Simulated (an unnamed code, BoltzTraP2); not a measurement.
## ThSeO: band edges against volume

Aim: follow the gap, extrema and masses of ThSeO with volume.

Calculated with the unnamed code; DFT LDA, scalar-relativistic, plane waves, PAW.

## Step 1: The structure

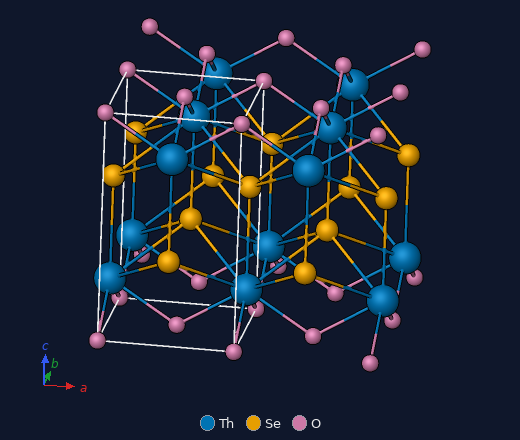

The cell as given, slightly off an axis (thorium blue, selenium orange, oxygen pink). 2×2×1 cells are drawn. Some periodic images of atoms are drawn too.

## Step 2: The cell as tabulated

The cell keeps its given size, so that the results do not carry the functional's error in volume. The ions relax in it.

Input file input.yaml:

```yaml
crystal:
  lattice:
    - [4.038, 0.0, 0.0]
    - [0.0, 4.038, 0.0]
    - [0.0, 0.0, 7.03]
  atoms:
    - { symbol: Th, position: [0.0, 0.5, 0.18] }
    - { symbol: Th, position: [0.5, 0.0, 0.82] }
    - { symbol: Se, position: [0.0, 0.5, 0.63] }
    - { symbol: Se, position: [0.5, 0.0, 0.37] }
    - { symbol: O, position: [0.0, 0.0, 0.0] }
    - { symbol: O, position: [0.5, 0.5, 0.0] }
kpoints:
  mp_grid: { grid: [8, 8, 4] }
hamiltonian:
  xc: lda
scf:
  occupations: { method: gaussian, width: 0.02 }
output:
  forces: true
  stress: true
  eigenvalues: true
  populations: true
relax:
  adjacent_minimum: "off"
  f_tol: 0.001
  max_steps: 60
```

The run is started by

```bash
$ dft run input.yaml --threads 4 --pin off --max-ram 9216MiB --backend cpu --events-out ev --progress --plain --runs-dir out
```

Numbers of over 12 decimals in the logs are rounded to 6 here.

Log:

```text
Warning: output.stress: scf.convergence.dr2_threshold = 1e-9 eV (the default of a walk held to its f_tol) is looser than the 6e-10 eV advised for a printed stress (1e-10 eV for each atom of the cell: 6). What an SCF threshold leaves in a stress goes as its square root, and in the free energy as the threshold itself, and one threshold admits the most on a small cell: [figures from the program's tests cut] Every solve  [...]
Th: projections on atomic orbitals take those of the free atom [Xe 4f14 5d10] 5f0 6s2 6p6 6d2 7s2, of charge +0.00 (hamiltonian.pseudopotentials.projection_atoms); the dataset's partial waves leave at most 9.8e-5 of an orbital's norm unspanned inside its sphere
Engine: dft, aarch64-unknown-linux-gnu
Pseudopotentials: kind: paw
Pseudopotential: Th, paw, valence charge 12, recommended cutoff 420 eV (normal), Th.paw
Pseudopotential: Se, paw, valence charge 16, recommended cutoff 420 eV (normal), Se.paw
Pseudopotential: O, paw, valence charge 6, recommended cutoff 420 eV (normal), O.paw
Functional definition: SPW92
  exchange = slater_x
  correlation = pw_c
Crystal: 6 atoms, lattice volume = 114.627 Å³
Basis set: ecut = 420 eV, 2255 PW (Γ)
Bands: 41, of which v1, the nominal top of the filled ones, is band 34 counted from 1 (33 counted from 0)
Symmetry: 16 space group operations
Space group: P4/nmm (ITA 129), of the structure as read, at distance tolerance 4.9e-5 Å
k-points: 45 of 256
Non-local potential: Th, projectors of the file, l = 0: 3, l = 1: 2, l = 2: 2, l = 3: 3
Non-local potential: Se, projectors of the file, l = 0: 2, l = 1: 2, l = 2: 3, l = 3: 1
Non-local potential: O, projectors of the file, l = 0: 2, l = 1: 2, l = 2: 1
PAW form: soft (Blöchl's): semilocal exchange-correlation on the pseudo side does not see the compensation charge
PAW frozen core: Th, regenerated for the run's functional, and the local potential with it (the file was generated under x = pbe(κ = 0.804, μ = 0.219515), c = pbe(β = 0.066725))
PAW frozen core: Se, regenerated for the run's functional, and the local potential with it (the file was generated under x = pbe(κ = 0.804, μ = 0.219515), c = pbe(β = 0.066725))
PAW frozen core: O, regenerated for the run's functional, and the local potential with it (the file was generated under x = pbe(κ = 0.804, μ = 0.219515), c = pbe(β = 0.066725))
PAW one-centre angular grid: Th, 590 points (default); XC on 64 Gauss nodes
PAW one-centre angular grid: Se, 590 points (default); XC on 64 Gauss nodes
PAW one-centre angular grid: O, 110 points (default); XC on 64 Gauss nodes
Initial density: superposition of atomic densities (neutral atoms: chi_scale 0, normalization atom), corrected by the library's trained network
Initial wavefunctions: pseudopotential atomic-orbital guess
Functional: x = slater, c = lda
SCF iter   1: F=—  HF=-37634.701347 eV  |F-HF|=—  |Δ(HF+E_count)|=         —  Δρ=1.10e-2  dr2=1.13e-1  ethr=1.77e-3  ⟨swp⟩=5.7  Hψ=7245  notcnv=0
preconditioner: auto → Resta (q_TF=auto, 2.501 Å⁻¹)  ε∞=4.8  [insulator: Δε(μ)=0.645 eV  Ē_g=11.731 eV  σ=0.020 eV  W_gap=1.00  n_scr=36 (ndim 8)  ℏωp=23.0 eV  f_vac=0.000  D(μ)=0.00/eV (n_scr^D=0)  ε∞_Penn≈4.8]
SCF iter   2: F=—  HF=-37634.681560 eV  |F-HF|=—  |Δ(HF+E_count)|=   1.98e-2  Δρ=4.66e-3  dr2=1.25e-2  ethr=1.65e-4  ⟨swp⟩=3.0  Hψ=3601  notcnv=0  defer=95
SCF iter   3: F=—  HF=-37634.679791 eV  |F-HF|=—  |Δ(HF+E_count)|=   1.77e-3  Δρ=2.18e-3  dr2=2.23e-3  ethr=1.84e-5  ⟨swp⟩=2.1  Hψ=2880  notcnv=0  defer=95
SCF iter   4: F=—  HF=-37634.679922 eV  |F-HF|=—  |Δ(HF+E_count)|=   1.31e-4  Δρ=3.87e-4  dr2=1.01e-4  ethr=3.28e-6  ⟨swp⟩=2.2  Hψ=2802  notcnv=0  defer=95
SCF iter   5: F=—  HF=-37634.679927 eV  |F-HF|=—  |Δ(HF+E_count)|=   4.78e-6  Δρ=6.97e-5  dr2=5.71e-6  ethr=1.48e-7  ⟨swp⟩=2.0  Hψ=3280  notcnv=0  defer=95
SCF iter   6: F=—  HF=-37634.679926 eV  |F-HF|=—  |Δ(HF+E_count)|=   6.27e-7  Δρ=1.82e-5  dr2=3.10e-7  ethr=8.39e-9  ⟨swp⟩=2.0  Hψ=3334  notcnv=0  defer=95
SCF iter   7: F=-37634.679926 eV  HF=-37634.679926 eV  |F-HF|=3.28e-9  |Δ(HF+E_count)|=   6.69e-8  Δρ=3.41e-6  dr2=1.61e-8  ethr=1.47e-10  ⟨swp⟩=10.8  Hψ=8418  notcnv=0
SCF 1 converged in 7 iterations: F = -37634.679926 eV  dr2 = 1.61e-8
  greatest PAW one-centre occupation: 1.000 electrons in one spin orbital (limit 2), on the Se atom at site 3 (counted from 0), in its partial waves of l = 2
relax step   1: F+E_penalty+E_count = -37634.67992625 eV  Δ(F+E_penalty+E_count) = +0.000e0 eV  max|allowed force component| = 9.484e-1 eV/Å  Δτ_max = 0.0000 Å  (7 SCF iters, dr2 threshold 1.00e-7 eV, accepted)
Initial density: handed on by an earlier stage of this run
Initial wavefunctions: those handed on with the density
iter 1 solved again at ethr=4.97e-4 eV; its pass at ethr=3.10e-3 eV (dr2=3.38e-1 eV) is discarded
SCF iter   1: F=—  HF=-37634.507105 eV  |F-HF|=—  |Δ(HF+E_count)|=         —  Δρ=1.79e-2  dr2=3.34e-1  ethr=4.97e-4  ⟨swp⟩=1.0  Hψ=8729  notcnv=0  defer=35
preconditioner: auto → Resta (q_TF=auto, 2.501 Å⁻¹)  ε∞=4.9  [insulator: Δε(μ)=0.434 eV  Ē_g=11.619 eV  σ=0.020 eV  W_gap=1.00  n_scr=36 (ndim 8)  ℏωp=23.0 eV  f_vac=0.000  D(μ)=0.00/eV (n_scr^D=0)  ε∞_Penn≈4.9]
SCF iter   2: F=—  HF=-37634.429287 eV  |F-HF|=—  |Δ(HF+E_count)|=   7.78e-2  Δρ=7.90e-3  dr2=4.23e-2  ethr=4.91e-4  ⟨swp⟩=2.6  Hψ=2559  notcnv=0  defer=35
SCF iter   3: F=—  HF=-37634.418446 eV  |F-HF|=—  |Δ(HF+E_count)|=   1.08e-2  Δρ=3.69e-3  dr2=9.87e-3  ethr=6.22e-5  ⟨swp⟩=3.1  Hψ=3603  notcnv=0  defer=98
SCF iter   4: F=—  HF=-37634.416986 eV  |F-HF|=—  |Δ(HF+E_count)|=   1.46e-3  Δρ=8.76e-4  dr2=7.33e-4  ethr=1.45e-5  ⟨swp⟩=2.2  Hψ=2707  notcnv=0  defer=98
SCF iter   5: F=—  HF=-37634.417145 eV  |F-HF|=—  |Δ(HF+E_count)|=   1.60e-4  Δρ=1.78e-4  dr2=3.89e-5  ethr=1.08e-6  ⟨swp⟩=2.0  Hψ=2454  notcnv=0  defer=98
SCF iter   6: F=-37634.417129 eV  HF=-37634.417130 eV  |F-HF|=1.64e-6  |Δ(HF+E_count)|=   1.50e-5  Δρ=5.75e-5  dr2=3.26e-6  ethr=5.72e-8  ⟨swp⟩=12.0  Hψ=9111  notcnv=0
SCF 2 converged in 6 iterations: F = -37634.417129 eV  dr2 = 3.26e-6
relax step   2: F+E_penalty+E_count = -37634.41712866 eV  Δ(F+E_penalty+E_count) = +2.628e-1 eV  max|allowed force component| = 2.160e0 eV/Å  Δτ_max = 0.1683 Å  (6 SCF iters, dr2 threshold 5.62e-5 eV, rejected (line search))
SCF iter   1: F=—  HF=-37634.792633 eV  |F-HF|=—  |Δ(HF+E_count)|=         —  Δρ=1.25e-2  dr2=1.70e-1  ethr=2.30e-3  ⟨swp⟩=6.1  Hψ=5832  notcnv=0
preconditioner: auto → Resta (q_TF=auto, 2.501 Å⁻¹)  ε∞=4.8  [insulator: Δε(μ)=0.695 eV  Ē_g=11.757 eV  σ=0.020 eV  W_gap=1.00  n_scr=36 (ndim 8)  ℏωp=23.0 eV  f_vac=0.000  D(μ)=0.00/eV (n_scr^D=0)  ε∞_Penn≈4.8]
SCF iter   2: F=—  HF=-37634.752952 eV  |F-HF|=—  |Δ(HF+E_count)|=   3.97e-2  Δρ=5.39e-3  dr2=1.87e-2  ethr=2.51e-4  ⟨swp⟩=2.8  Hψ=3048  notcnv=0  defer=87
SCF iter   3: F=—  HF=-37634.747901 eV  |F-HF|=—  |Δ(HF+E_count)|=   5.05e-3  Δρ=2.36e-3  dr2=3.89e-3  ethr=2.75e-5  ⟨swp⟩=3.7  Hψ=3421  notcnv=0  defer=87
SCF iter   4: F=—  HF=-37634.747346 eV  |F-HF|=—  |Δ(HF+E_count)|=   5.56e-4  Δρ=6.19e-4  dr2=3.24e-4  ethr=5.73e-6  ⟨swp⟩=2.0  Hψ=2738  notcnv=0  defer=87
SCF iter   5: F=—  HF=-37634.747438 eV  |F-HF|=—  |Δ(HF+E_count)|=   9.28e-5  Δρ=1.47e-4  dr2=2.55e-5  ethr=4.77e-7  ⟨swp⟩=2.0  Hψ=3036  notcnv=0  defer=87
SCF iter   6: F=—  HF=-37634.747433 eV  |F-HF|=—  |Δ(HF+E_count)|=   4.94e-6  Δρ=4.47e-5  dr2=1.87e-6  ethr=3.74e-8  ⟨swp⟩=2.0  Hψ=3368  notcnv=0  defer=87
SCF iter   7: F=—  HF=-37634.747433 eV  |F-HF|=—  |Δ(HF+E_count)|=   2.50e-7  Δρ=1.24e-5  dr2=2.01e-7  ethr=2.75e-9  ⟨swp⟩=2.0  Hψ=3289  notcnv=0  defer=87
SCF iter   8: F=-37634.747433 eV  HF=-37634.747433 eV  |F-HF|=2.47e-9  |Δ(HF+E_count)|=   3.20e-8  Δρ=2.16e-6  dr2=7.49e-9  ethr=1.47e-10  ⟨swp⟩=11.1  Hψ=7443  notcnv=0
SCF 3 converged in 8 iterations: F = -37634.747433 eV  dr2 = 7.49e-9
relax step   3: F+E_penalty+E_count = -37634.74743325 eV  Δ(F+E_penalty+E_count) = -6.751e-2 eV  max|allowed force component| = 1.773e-2 eV/Å  Δτ_max = 0.0569 Å  (8 SCF iters, dr2 threshold 1.00e-7 eV, accepted)
[...]
relax step   4: F+E_penalty+E_count = -37634.74749352 eV  Δ(F+E_penalty+E_count) = -6.027e-5 eV  max|allowed force component| = 8.143e-3 eV/Å  Δτ_max = 0.0018 Å  (5 SCF iters, dr2 threshold 1.97e-8 eV, accepted)
[...]
relax step   5: F+E_penalty+E_count = -37634.74750194 eV  Δ(F+E_penalty+E_count) = -8.426e-6 eV  max|allowed force component| = 4.914e-3 eV/Å  Δτ_max = 0.0009 Å  (5 SCF iters, dr2 threshold 4.14e-9 eV, accepted)
[...]
relax step   6: F+E_penalty+E_count = -37634.74750314 eV  Δ(F+E_penalty+E_count) = -1.193e-6 eV  max|allowed force component| = 3.025e-5 eV/Å  Δτ_max = 0.0002 Å  (4 SCF iters, dr2 threshold 5.09e-9 eV, accepted)
iter 1 solved again at ethr=1.37e-12 eV; its pass at ethr=3.10e-3 eV (dr2=9.29e-10 eV) is discarded
SCF iter   1: F=—  HF=-37634.747503 eV  |F-HF|=—  |Δ(HF+E_count)|=         —  Δρ=1.20e-6  dr2=9.28e-10  ethr=1.37e-12  ⟨swp⟩=2.0  Hψ=5421  notcnv=0
SCF iter   2: F=-37634.747503 eV  HF=-37634.747503 eV  |F-HF|=4.37e-11  |Δ(HF+E_count)|=  5.09e-11  Δρ=6.82e-7  dr2=2.95e-10  ethr=1.36e-12  ⟨swp⟩=3.8  Hψ=5211  notcnv=0
SCF 7 converged in 2 iterations: F = -37634.747503 eV  dr2 = 2.95e-10
relax step   7: F+E_penalty+E_count = -37634.74750314 eV  Δ(F+E_penalty+E_count) = -1.382e-10 eV  max|allowed force component| = 3.358e-5 eV/Å  Δτ_max = 0.0000 Å  (2 SCF iters, accepted)
SCF converged after 2 iterations
Free energy (F): -37634.747503 eV
Harris-Foulkes:  -37634.747503 eV  (|F-HF|=4.37e-11)
Internal energy: -37634.747503 eV  (E = F + TS)
E sigma→0 (E₀):  -37634.747503 eV
Fermi energy:    13.386545 eV
--- Per-component energies (eV) ---
  E_band       = -609.057524
  E_kinetic    = 1044.715969
  E_local      = -5745.921301  (includes V_loc(G=0)·N_el)
  E_nonlocal   = -757.811004
  E_hartree    = 2670.117180
  E_xc         = -1129.966076
  E_vxc        = -747.751616  (∫ρ·V_xc dr)
  E_paw        = -27327.075887  (= ΣΔE_a)
  E_vpaw       = 257.472225  (= ΣTr[D̂ρ^β])
  E_aug_tail   = 0.003707  (compensation charges beyond the density's cutoff)
  E_ewald      = -6393.920416
  E_core_change = 5.110326  (= ΣΔE_core)
  E_smearing   = -0.000000  (= −TS)
  E_closure    = 0.000000  (closes the sum)
  Σ components = -37634.747503   (vs F -37634.747503, Δ=0.00e0)
--- Forces (eV/Å), atoms counted from 1 ---
  atom   1  Th     0.00000000     0.00000000     0.00003358
  atom   2  Th     0.00000000     0.00000000    -0.00003358
  atom   3  Se     0.00000000     0.00000000     0.00003012
  atom   4  Se     0.00000000     0.00000000    -0.00003012
  atom   5  O      0.00000000     0.00000000     0.00000000
  atom   6  O      0.00000000     0.00000000    -0.00000000
  max |Σ_I F_I| component: 8.33e-17 eV/Å
--- Stress (GPa, compression-positive) ---
       -6.066176       0.000000       0.000000
        0.000000      -6.066176       0.000000
        0.000000       0.000000      -5.080335
  P = ⅓ Tr σ = -5.7376 GPa (-57.376 kbar)
--- Band table (eV; the first three rows and the last of 45) ---
  k-point 0: bands = [... 30 lower, 11.0511, 12.7711, 13.0232, 13.0232, 13.7495, 14.8843, 15.2587, 15.6123, ... 3 higher]
  k-point 1: bands = [... 30 lower, 11.2333, 12.2203, 12.8085, 12.8085, 13.9169, 14.7266, 15.2626, 15.6977, ... 3 higher]
  k-point 2: bands = [... 30 lower, 11.4649, 11.5102, 12.5445, 12.5445, 14.2789, 14.3729, 15.2668, 15.7771, ... 3 higher]
  k-point 44: bands = [... 30 lower, 11.4675, 11.4675, 11.6880, 11.6880, 15.4250, 15.4250, 15.6100, 15.6100, ... 3 higher]
--- Relaxed structure (7 steps of the walk, 6 accepted, 0 SCFs on fresh bases) ---
  F+E_penalty+E_count = -37634.74750314 eV   max|allowed force component| = 3.358e-5 eV/Å
  atoms:
    - { symbol: Th, position: [0, 0.5, 0.185339] }
    - { symbol: Th, position: [0.5, 0, 0.814661] }
    - { symbol: Se, position: [0, 0.5, 0.638493] }
    - { symbol: Se, position: [0.5, 0, 0.361507] }
    - { symbol: O, position: [0, 0, -1.6386412635360574e-19] }
    - { symbol: O, position: [0.5, 0.5, -1.6386412635360574e-19] }
--- Löwdin populations: 6 sites ---
  site symbol       q [e]
     0     Th     11.2272
     1     Th     11.2272
     2     Se     16.2548
     3     Se     16.2548
     4      O      6.4532
     5      O      6.4532
  spilling = 0.001905 (of n_electrons = 68.000000)
```

Wall time 19 s (4 threads of Arm Neoverse V2, shared host); peak memory 0.57 GiB; 74 s of CPU time.

The steps of the relaxation:

```csv
step,energy less that of the first step (eV),largest force component (eV/Å)
1,0.0000,0.9484
2,0.2628,2.1604
3,-0.0675,0.0177
4,-0.0676,0.0081
5,-0.0676,0.0049
6,-0.0676,0.0000
7,-0.0676,0.0000
```

Relaxation step 2 was tried and not accepted.

The run keeps the 16 symmetry operations that it works with, so distortions that break them were not tested.

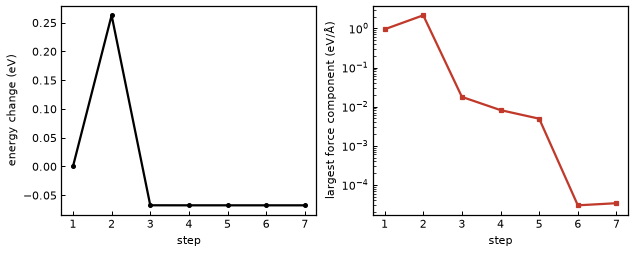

Energy and largest force along the relaxation.

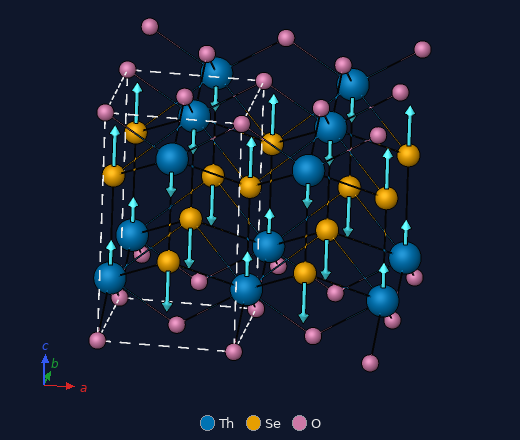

Displacements in the relaxation, exaggerated; the longest in the cell stands for 0.06 Å. 2×2×1 cells are drawn. Some periodic images of atoms are drawn too.

The atoms that moved most (Å):

```
atom     dx     dy      dz  length
 Se4  0.000  0.000  -0.060   0.060
 Se3  0.000  0.000   0.060   0.060
 Th2  0.000  0.000  -0.038   0.038
 Th1  0.000  0.000   0.038   0.038
```

Final coordinates:

```xyz
6
Lattice="4.0380 0.0000 0.0000 0.0000 4.0380 0.0000 0.0000 0.0000 7.0300" Properties=species:S:1:pos:R:3 pbc="T T T"
Th    0.0000    2.0190    1.3029
Th    2.0190    0.0000    5.7271
Se    0.0000    2.0190    4.4886
Se    2.0190    0.0000    2.5414
O     0.0000    0.0000    0.0000
O     2.0190    2.0190    0.0000
```

This step gave:

| Item | Value |
| --- | --- |
| free energy | -37634.7475 eV |
| pressure | -5.738 GPa |
| energy per atom | -6272.4579 eV |
| volume per atom | 19.10 Å³/atom |
| VBM k | 0, 0, 0 |
| CBM k | 0, 0, 0 |
| gap on the ground-state mesh | 0.7263 eV |
| direct gap on the ground-state mesh | 0.7263 eV |

The relaxation ends 11 meV an atom lower, with a largest force component of 3.4e-5 eV/Å.

## Step 3: Curvature at the band edges

Central differences along 13 directions give the curvature at each extremum. Two step lengths are used, which the caption names.

Input file input.yaml:

```yaml
crystal:
  lattice:
    - [4.038, 0.0, 0.0]
    - [0.0, 4.038, 0.0]
    - [0.0, 0.0, 7.03]
  atoms:
    - { symbol: Th, position: [0.0, 0.5, 0.1853393609] }
    - { symbol: Th, position: [0.5, 0.0, 0.8146606391] }
    - { symbol: Se, position: [0.0, 0.5, 0.6384934241] }
    - { symbol: Se, position: [0.5, 0.0, 0.3615065759] }
    - { symbol: O, position: [0.0, 0.0, 0.0] }
    - { symbol: O, position: [0.5, 0.5, 0.0] }
kpoints:
  mp_grid: { grid: [8, 8, 4] }
hamiltonian:
  xc: lda
scf:
  occupations: { method: gaussian, width: 0.01 }
  n_extra_bands: 12
output:
  eigenvalues: true
  eigenstates:
    kpoints:
      - [0.0, 0.0, 0.0]
      - [0.005141341, 0.0, 0.0]
      - [0.0, 0.005141341, 0.0]
      - [0.0, 0.0, 0.008950874]
      - [0.003635477, 0.003635477, 0.0]
      - [0.003635477, -0.003635477, 0.0]
      - [0.003635477, 0.0, 0.006329224]
      - [0.003635477, 0.0, -0.006329224]
      [... 98 more points cut here ...]
checkpoint:
  read: start.run
  write: ck
  compress: false
  write_wavefunctions: false
  write_every: 100000
```

Log:

```text
[...]
Crystal: 6 atoms, lattice volume = 114.627 Å³
Basis set: ecut = 420 eV, 2255 PW (Γ)
Bands: 46, of which v1, the nominal top of the filled ones, is band 34 counted from 1 (33 counted from 0)
Symmetry: 16 space group operations
[...]
k-points: 45 of 256
[...]
SCF iter   1: F=—  HF=-37634.747503 eV  |F-HF|=—  |Δ(HF+E_count)|=         —  Δρ=8.96e-7  dr2=5.25e-10  ethr=1.16e-7  ⟨swp⟩=4.0  Hψ=13412  notcnv=0
eigensolver tolerance schedule: the retry pair's looser diagonalisation over-reported the residual by 150535.35 of it (diagonalisation noise at an unbounded share of the residual, at the tolerance the schedule requests for it); recorded, not acted on — ethr = c·dr2/N_el stays at c = 1.0e-1
[...]
SCF iter   2: F=-37634.747503 eV  HF=-37634.747503 eV  |F-HF|=3.64e-10  |Δ(HF+E_count)|=   7.07e-8  Δρ=6.34e-7  dr2=4.17e-10  ethr=1.00e-12  ⟨swp⟩=7.0  Hψ=8635  notcnv=0
SCF 1 converged in 2 iterations: F = -37634.747503 eV  dr2 = 4.17e-10
[...]
NSCF: frozen V_eff on 106 k-points
SCF converged after 2 iterations
Free energy (F): -37634.747503 eV
[...]
Internal energy: -37634.747503 eV  (E = F + TS)
E sigma→0 (E₀):  -37634.747503 eV
Fermi energy:    13.386403 eV
[...]
--- Band table (eV; the first three rows and the last of 45) ---
  k-point 0: bands = [... 30 lower, 11.0511, 12.7711, 13.0232, 13.0232, 13.7495, 14.8843, 15.2587, 15.6123, ... 8 higher]
  k-point 1: bands = [... 30 lower, 11.2333, 12.2203, 12.8085, 12.8085, 13.9169, 14.7266, 15.2626, 15.6977, ... 8 higher]
  k-point 2: bands = [... 30 lower, 11.4649, 11.5102, 12.5445, 12.5445, 14.2789, 14.3729, 15.2668, 15.7771, ... 8 higher]
  k-point 44: bands = [... 30 lower, 11.4675, 11.4675, 11.6880, 11.6880, 15.4250, 15.4250, 15.6100, 15.6100, ... 8 higher]
```

Elapsed: 6.6 s, on 4 threads; peak memory 0.58 GiB.

This step gave:

```
gap                             : 0.7263 eV
least direct gap at the extrema : 0.7263 eV
```

Principal masses from central differences at 0.008 and 0.03 1/Å; none where several bands meet, where no mass tensor could be fitted or where the gap at the point is too small for a parabola. Band extrema:

```
      band  point  k1  k2  k3  valleys in the zone  degeneracy  E - E_VBM (eV)  direct gap there (eV)  m1 (m_e)  m2 (m_e)  m3 (m_e)  DOS mass of one valley (m_e)  conductivity mass (m_e)  non-parabolicity (1/eV)
conduction      Γ   0   0   0                    1           1          0.7263                 0.7263     0.381     0.381      1.08                         0.539                    0.486                        -
   valence      Γ   0   0   0                    1           2               0                 0.7263         -         -         -                             -                        -                        -
```

Cartesian directions of the cell. Directional masses, by row:

```
      band  point  branch from the edge  offset from the edge (eV)  m along 100 (m_e)  m along 010 (m_e)  m along 001 (m_e)  m along 110 (m_e)  m along 101 (m_e)  m along 011 (m_e)  m along 111 (m_e)
conduction      Γ                     1                          0              0.381              0.381               1.08              0.381              0.563              0.563              0.486
   valence      Γ                     1                          0              0.459              0.459              0.768              0.776              0.574              0.574              0.772
   valence      Γ                     2                          0              0.187              0.187              0.768               0.16                0.3                0.3              0.218
```

Band alignment, in eV, zero at the valence-band maximum:

```
              energy (eV)
conduction Γ         0.73
   valence Γ         0.00
   valence Γ         0.00
```

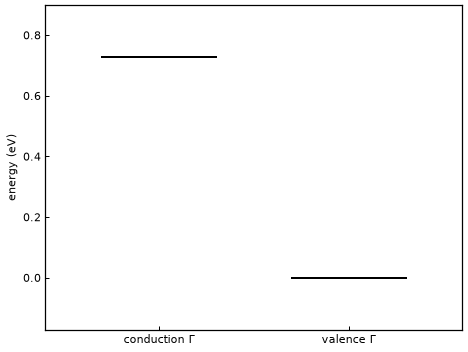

Band alignment.

The refined gap is 0.726 eV, within a few meV of the value on the ground-state mesh. Spin–orbit coupling is left out, and with these heavy atoms it can move the edges and change the masses.

(Continued in part 2 of 3.)

[Launcher and loader lines and one remark on files are left out of these logs.]

[Logs are printed without paths, hosts, clocks, repeated set-up lines and the standing remarks that a program may print on its own settings, such as how far it seeks lower states.]

[Hosts, paths, dates, database ids (printed as entryN), source tags and the programs' standing remarks are cut or masked in the printed files.]
